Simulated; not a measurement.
# N2+ (doublet): correlated methods under varied settings

What do other methods and options give for N2+ (doublet) at this geometry, and how long do they take?

Program: an electronic-structure code, Gaussian basis. Level of theory: the settings change from run to run. These are calculated values, not measurements.

14 further runs of the same task are left out: 7 that didn't finish, 7 set aside as unsound or not needed.

## (1) The geometry

The geometry is a PBE0/def2-TZVP stationary point (not a proven minimum) of the parent state, kept for this charge and spin.

2 atoms, charge 1, spin multiplicity 2.

Atoms are counted from 1 here; the program's logs count them from 0.

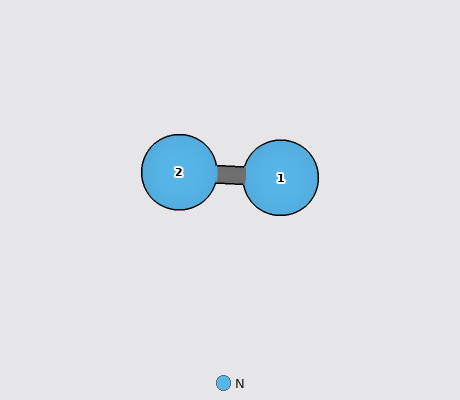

The geometry (nitrogen blue); atoms are numbered from 1 in the order of the file.

## (2) CCSDT/6-31G

in.yaml reads:

```yaml
crystal:
  periodic: [false, false, false]
  atoms:
    - {symbol: N, position_ang: [0.000000, 0.000000, 0.000000]}
    - {symbol: N, position_ang: [0.000000, 0.000000, 1.089486]}
basis:
  gaussian: {orbitals: 6-31G}
total_charge: 1
magnetization: {spin_polarized: true, initial_magnetization: 1}
hamiltonian: {xc: {name: PBE}}
correlation: {method: ccsdt, electrons: outside_noble_gas}
output: {forces: true}
```

Run with:

```bash
dft run in.yaml --threads 1 --pin off --events-out ev --progress --plain --max-ram 2176MiB
```

Output:

```text
Functional definition: PBE
  name "PBE"
  cite "Perdew, Burke & Ernzerhof, Phys. Rev. Lett. 77, 3865 (1996) doi:10.1103/PhysRevLett.77.3865"
  parent pbe
  parameter kappa = 0.804
  parameter beta = 0.06672455060314922
  exchange = pbe_x(kappa = kappa, mu = beta*pi^2/3)
  correlation = pbe_c(beta = beta)
406 factors; integrals over basis functions are off by at most 2.0e-8 eV
mean field evaluation 1: about -2958.6581 eV, gradient 1.8e1 eV
mean field evaluation 2: about -2958.6406 eV, gradient 1.8e1 eV
mean field evaluation 4: about -2960.3924 eV, gradient 6.0e-2 eV
mean field evaluation 8: about -2960.3900 eV, gradient 1.0e-3 eV
mean field evaluation 16: about -2960.3900 eV, gradient 9.6e-6 eV
mean field -2960.39000597 eV, -108.7923260949 hartree, gradient 9.6e-6 eV, S^2 0.751350; 0 other end points of the search recorded, 0 dependent functions left out
2 core orbitals not correlated: weight in the atoms' cores, before any rotation towards them, 1.000 or more for the frozen orbitals, at most 0.000 for the correlated occupied ones
reference -2946.25283552 eV, -108.2727946634 hartree; 5, 4 occupied and 11, 12 virtual orbitals, 406 factors
second order -8.23407211 eV of doubles, -0.32799695 eV of singles
cycle   1  -6.73542491 eV  change    8.1e-1 eV  update   9.7e-2
cycle   2  -7.28612885 eV  change   -5.5e-1 eV  update   4.6e-2
cycle   3  -7.61949763 eV  change   -3.3e-1 eV  update   2.4e-2
cycle   4  -7.62278657 eV  change   -3.3e-3 eV  update   8.8e-3
cycle   5  -7.62758987 eV  change   -4.8e-3 eV  update   2.5e-3
cycle   6  -7.63200708 eV  change   -4.4e-3 eV  update   9.5e-4
cycle   7  -7.63201562 eV  change   -8.5e-6 eV  update   4.1e-4
cycle   8  -7.63155396 eV  change    4.6e-4 eV  update   2.5e-4
cycle   9  -7.63167081 eV  change   -1.2e-4 eV  update   1.2e-4
cycle  10  -7.63178687 eV  change   -1.2e-4 eV  update   5.8e-5
cycle  11  -7.63170867 eV  change    7.8e-5 eV  update   2.2e-5
cycle  12  -7.63175282 eV  change   -4.4e-5 eV  update   8.9e-6
cycle  13  -7.63175965 eV  change   -6.8e-6 eV  update   3.4e-6
cycle  14  -7.63176075 eV  change   -1.1e-6 eV  update   1.1e-6
cycle  15  -7.63175998 eV  change    7.7e-7 eV  update   4.9e-7
cycle  16  -7.63175935 eV  change    6.3e-7 eV  update   2.7e-7
cycle  17  -7.63175940 eV  change   -5.1e-8 eV  update   1.6e-7
WARN: the results are in doubt because among natural orbitals full CI differs from the method by -0.127 eV
the calculation of the forces begins
Total energy: -2953.88459491 eV, -108.5532566482 hartree
Atom 0 at     0.000000     0.000000     0.000000 Å, force    -0.000000     0.000000    -8.995201 eV/Å
Atom 1 at     0.000000     0.000000     1.089486 Å, force     0.000000    -0.000000     8.995201 eV/Å
Dipole moment:    -0.000000    -0.000000     0.000000 e Å
In doubt: among natural orbitals full CI differs from the method by -0.127 eV
```

Wall time 3.8 s (1 thread of Intel Xeon 6975P-C, shared host).

From the report: ⟨S²⟩ of the determinant 0.751 (pure doublet: 0.75); correlation -7.6318 eV; T1 0.009; largest double amplitude 0.12. The orbitals are Kohn-Sham ones, so correlation energy and T1 don't compare with those on Hartree-Fock orbitals. Mind the lines of doubt at the end of the log.

## (3) MRCISD+Q(relaxed)(9,5)/STO-3G

in.yaml reads:

```yaml
crystal:
  periodic: [false, false, false]
  atoms:
    - {symbol: N, position_ang: [0.000000, 0.000000, 0.000000]}
    - {symbol: N, position_ang: [0.000000, 0.000000, 1.089486]}
basis:
  gaussian: {orbitals: STO-3G}
total_charge: 1
magnetization: {spin_polarized: false, initial_magnetization: 1}
correlation: {method: fic_mrcisd_q_relaxed, electrons: valence, active_space: {window: {electrons: 9, orbitals: 5}}}
```

Launched as before.

Output:

```text
Functional definition: HF
  name "HF"
  cite "Fock, Z. Phys. 61, 126 (1930) doi:10.1007/BF01340294"
  parent pbe
  exchange = exact_x
  correlation = 0
133 factors; integrals over basis functions are off by at most 3.0e-6 eV
mean field evaluation 1: about -2910.3290 eV, gradient 2.2e0 eV
mean field evaluation 2: about -2910.3320 eV, gradient 2.3e0 eV
mean field evaluation 4: about -2910.3547 eV, gradient 3.1e-2 eV
mean field evaluation 8: about -2910.3547 eV, gradient 2.9e-4 eV
mean field evaluation 16: about -2910.4490 eV, gradient 1.8e-5 eV
mean field evaluation 32: about -2910.4369 eV, gradient 5.2e-1 eV
mean field -2910.44904062 eV, -106.9570294697 hartree, gradient 2.1e-6 eV, S^2 0.750000; 7 other end points of the search recorded, 0 dependent functions left out
mean field evaluation 64: about -2910.3547 eV, gradient 4.8e-7 eV
reference -2910.35470198 eV, -106.9535625887 hartree; 7, 6 occupied and 3, 4 virtual orbitals, 133 factors
state -2910.44904062 eV, -106.9570294697 hartree
contracted CI cycle   1: correlation 0.00000000 eV, 0.0000000000 hartree, residual 1.63e1 eV
contracted CI cycle   2: correlation -3.96555756 eV, -0.1457315525 hartree, residual 4.70e0 eV
contracted CI cycle   3: correlation -4.56113258 eV, -0.1676185305 hartree, residual 2.67e0 eV
contracted CI cycle   4: correlation -4.71566161 eV, -0.1732973680 hartree, residual 1.16e0 eV
contracted CI cycle   5: correlation -4.75443775 eV, -0.1747223648 hartree, residual 4.28e-1 eV
contracted CI cycle   6: correlation -4.75966208 eV, -0.1749143554 hartree, residual 1.29e-1 eV
contracted CI cycle   7: correlation -4.76000185 eV, -0.1749268415 hartree, residual 4.88e-2 eV
contracted CI cycle   8: correlation -4.76004884 eV, -0.1749285685 hartree, residual 2.14e-2 eV
contracted CI cycle   9: correlation -4.76005809 eV, -0.1749289082 hartree, residual 7.51e-3 eV
contracted CI cycle  10: correlation -4.76005995 eV, -0.1749289765 hartree, residual 3.39e-3 eV
contracted CI cycle  11: correlation -4.76006031 eV, -0.1749289901 hartree, residual 1.02e-3 eV
contracted CI cycle  12: correlation -4.76006034 eV, -0.1749289911 hartree, residual 4.30e-4 eV
contracted CI cycle  13: correlation -4.76006035 eV, -0.1749289912 hartree, residual 1.95e-4 eV
state -2910.44904062 eV, -106.9570294697 hartree; corrected -2915.74249340 eV, -107.1515602710 hartree
Total energy: -2915.74249340 eV, -107.1515602710 hartree
```

It took 0.42 s on 1 thread of Intel Xeon 6975P-C, shared host.

From the report: 3 determinants; active occupations 2.00, 2.00, 2.00, 2.00, 1.00.

## (4) CCSDT(Q)/B on ROHF/def2-SVP

in.yaml reads:

```yaml
crystal:
  periodic: [false, false, false]
  atoms:
    - {symbol: N, position_ang: [0.000000, 0.000000, 0.000000]}
    - {symbol: N, position_ang: [0.000000, 0.000000, 1.089486]}
basis:
  gaussian: {orbitals: def2-SVP}
total_charge: 1
magnetization: {spin_polarized: false, initial_magnetization: 1}
correlation: {method: ccsdt_q_b, electrons: outside_noble_gas, diis_vectors: 1}
output: {forces: true}
```

The command is unchanged.

Output:

```text
Functional definition: HF
  name "HF"
  cite "Fock, Z. Phys. 61, 126 (1930) doi:10.1007/BF01340294"
  parent pbe
  exchange = exact_x
  correlation = 0
497 factors; integrals over basis functions are off by at most 1.7e-7 eV
mean field evaluation 1: about -2945.7828 eV, gradient 7.5e0 eV
mean field evaluation 2: about -2945.7882 eV, gradient 7.5e0 eV
mean field evaluation 4: about -2945.9347 eV, gradient 4.1e-1 eV
mean field evaluation 8: about -2945.9355 eV, gradient 6.0e-3 eV
mean field evaluation 16: about -2945.9355 eV, gradient 3.3e-7 eV
mean field evaluation 32: about -2946.1633 eV, gradient 2.0e0 eV
mean field evaluation 64: about -2946.2178 eV, gradient 1.0e1 eV
mean field evaluation 96: about -2946.4061 eV, gradient 5.5e-7 eV
mean field evaluation 128: about -2946.4023 eV, gradient 1.3e0 eV
mean field -2946.40610572 eV, -108.2784272396 hartree, gradient 5.5e-7 eV, S^2 0.750000; 12 other end points of the search recorded, 0 dependent functions left out
mean field evaluation 160: about -2946.6451 eV, gradient 2.5e-2 eV
determinant -2946.40610572 eV, -108.2784272396 hartree, with singles and doubles -2953.62777413 eV, -108.5438186586 hartree
determinant -2946.25538005 eV, -108.2728881733 hartree, with singles and doubles -2955.02225474 eV, -108.5950648755 hartree
determinant -2945.93548650 eV, -108.2611323020 hartree, with singles and doubles -2955.02876818 eV, -108.5953042402 hartree
determinant -2946.25538005 eV, -108.2728881733 hartree, with singles and doubles -2955.06716924 eV, -108.5967154530 hartree
determinant -2945.93548650 eV, -108.2611323020 hartree, with singles and doubles -2955.03007521 eV, -108.5953522727 hartree
mean field evaluation 192: about -2945.9301 eV, gradient 6.2e-2 eV
2 core orbitals not correlated: weight in the atoms' cores, before any rotation towards them, 1.000 or more for the frozen orbitals, at most 0.000 for the correlated occupied ones
reference -2945.93548650 eV, -108.2611323020 hartree; 5, 4 occupied and 21, 22 virtual orbitals, 497 factors
second order -9.40906775 eV of doubles, -0.16979488 eV of singles
cycle   1  -8.52418759 eV  change    2.2e-1 eV  update   1.0e-1
cycle   2  -9.16512251 eV  change   -6.4e-1 eV  update   5.0e-2
cycle   3  -9.33802056 eV  change   -1.7e-1 eV  update   2.5e-2
cycle   4  -9.59814350 eV  change   -2.6e-1 eV  update   1.6e-2
cycle   5  -9.54016188 eV  change    5.8e-2 eV  update   6.3e-3
cycle   6  -9.55981790 eV  change   -2.0e-2 eV  update   3.8e-3
cycle   7  -9.55251576 eV  change    7.3e-3 eV  update   2.7e-3
cycle   8  -9.56750140 eV  change   -1.5e-2 eV  update   1.8e-3
cycle   9  -9.56378451 eV  change    3.7e-3 eV  update   9.6e-4
cycle  10  -9.56899977 eV  change   -5.2e-3 eV  update   5.6e-4
cycle  11  -9.56809059 eV  change    9.1e-4 eV  update   3.7e-4
cycle  12  -9.57006293 eV  change   -2.0e-3 eV  update   2.7e-4
cycle  13  -9.56968090 eV  change    3.8e-4 eV  update   1.7e-4
cycle  14  -9.57061383 eV  change   -9.3e-4 eV  update   9.7e-5
cycle  15  -9.57034441 eV  change    2.7e-4 eV  update   6.0e-5
cycle  16  -9.57060658 eV  change   -2.6e-4 eV  update   4.3e-5
cycle  17  -9.57054288 eV  change    6.4e-5 eV  update   3.1e-5
cycle  18  -9.57071217 eV  change   -1.7e-4 eV  update   2.0e-5
cycle  19  -9.57065014 eV  change    6.2e-5 eV  update   1.2e-5
cycle  20  -9.57070094 eV  change   -5.1e-5 eV  update   7.8e-6
cycle  21  -9.57068351 eV  change    1.7e-5 eV  update   5.7e-6
cycle  22  -9.57070855 eV  change   -2.5e-5 eV  update   4.2e-6
cycle  23  -9.57069596 eV  change    1.3e-5 eV  update   2.7e-6
cycle  24  -9.57070796 eV  change   -1.2e-5 eV  update   1.6e-6
cycle  25  -9.57070278 eV  change    5.2e-6 eV  update   1.1e-6
cycle  26  -9.57070635 eV  change   -3.6e-6 eV  update   8.1e-7
cycle  27  -9.57070409 eV  change    2.3e-6 eV  update   6.0e-7
cycle  28  -9.57070659 eV  change   -2.5e-6 eV  update   3.7e-7
cycle  29  -9.57070532 eV  change    1.3e-6 eV  update   2.1e-7
cycle  30  -9.57070602 eV  change   -7.1e-7 eV  update   1.5e-7
perturbative correction -0.10727590 eV, -0.0039423165 hartree
WARN: these amplitudes may be one of several solutions (largest doubles amplitude 0.13, level shift 3.17 eV)
the calculation of the forces begins
Total energy: -2955.61346842 eV, -108.6167915776 hartree
Atom 0 at     0.000000     0.000000     0.000000 Å, force     0.000000    -0.000000    -6.520249 eV/Å
Atom 1 at     0.000000     0.000000     1.089486 Å, force    -0.000000     0.000000     6.520249 eV/Å
Dipole moment:    -0.000000    -0.000000    -0.000000 e Å
```

It took 30 s on 1 thread of Intel Xeon 6975P-C, shared host; peak memory 0.46 GiB.

From the report: correlation -9.6780 eV; T1 0.020; largest double amplitude 0.13. The report flags that the cluster equations may have other roots.

## (5) All runs side by side

Where basis and cores are those of an earlier FCI/6-31G run (-2954.0318 eV), and the state is the same kind, the miss against it is given. † marks a result that the program doubts.

| level | correlated | functions | energy (eV) | from FCI (meV) | time |
| --- | --- | --- | --- | --- | --- |
| CCSDT/6-31G (on PBE orbitals) † | outside noble gas | 18 | -2953.8846 | 147.2 | 3.8 s |
| MRCISD+Q(relaxed)(9,5)/STO-3G | valence | 10 | -2915.7425 |  | 0.42 s |
| CCSDT(Q)/B on ROHF/def2-SVP † | outside noble gas | 28 | -2955.6135 |  | 30 s |

## (6) What came out

```
quantity                                  value
    runs                                      3
quickest  MRCISD+Q(relaxed)(9,5)/STO-3G, 0.42 s
 slowest    CCSDT(Q)/B on ROHF/def2-SVP †, 30 s
```

What this shows: Total energies in different bases, with other cores or another treatment of relativity can't be set against each other. CCSDT(Q)/B on ROHF/def2-SVP † took 70 times as long as MRCISD+Q(relaxed)(9,5)/STO-3G; the jobs differ in more than the method. Cores frozen from Kohn-Sham orbitals shift the total energy.
